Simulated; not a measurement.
# SiGe: electron bands

SiGe, hexagonal, space group P6₃mc (No. 186), with a = 3.900 Å and c = 6.444 Å. The bands below were calculated with the PBEsol functional (a plane-wave cutoff of 420 eV and 12 × 12 × 6 k-points). Dots are the computed points. Zero is the top of the valence band.

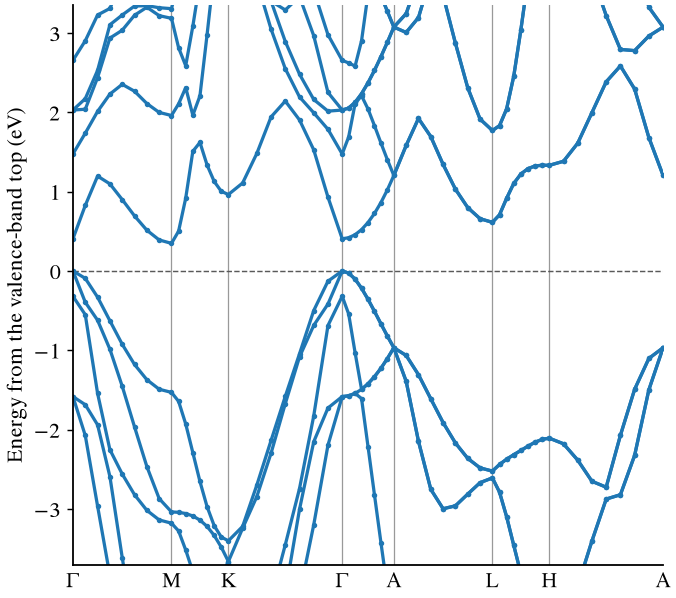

## Questions

1. Where on the path is the highest filled state?
2. Where does the lowest empty state lie?
3. Is the gap on this path direct, and how large is it?

## Answers

1. At Γ.
2. At M.
3. Indirect, 0.35 eV; the smallest vertical gap is 0.41 eV.

Gaps from PBEsol tend to fall short of measured ones, often by a third or more. The run leaves out spin–orbit coupling, which splits some of these bands by up to a few tenths of an eV. Whether SiGe takes this structure at room conditions isn't tested here.

Wall times of the underlying runs (PBEsol, SiGe, 4 atoms, k-mesh 12×12×6, cutoff 420 eV), all on 2 threads of Intel Xeon at 2.60GHz (Ice Lake), shared host:

| run | dense mesh | wall time |
| --- | --- | --- |
| cell relaxation | – | 15 s |
| SCF, dense-mesh levels and bands, from a saved state | 18×18×10 | 17 s |
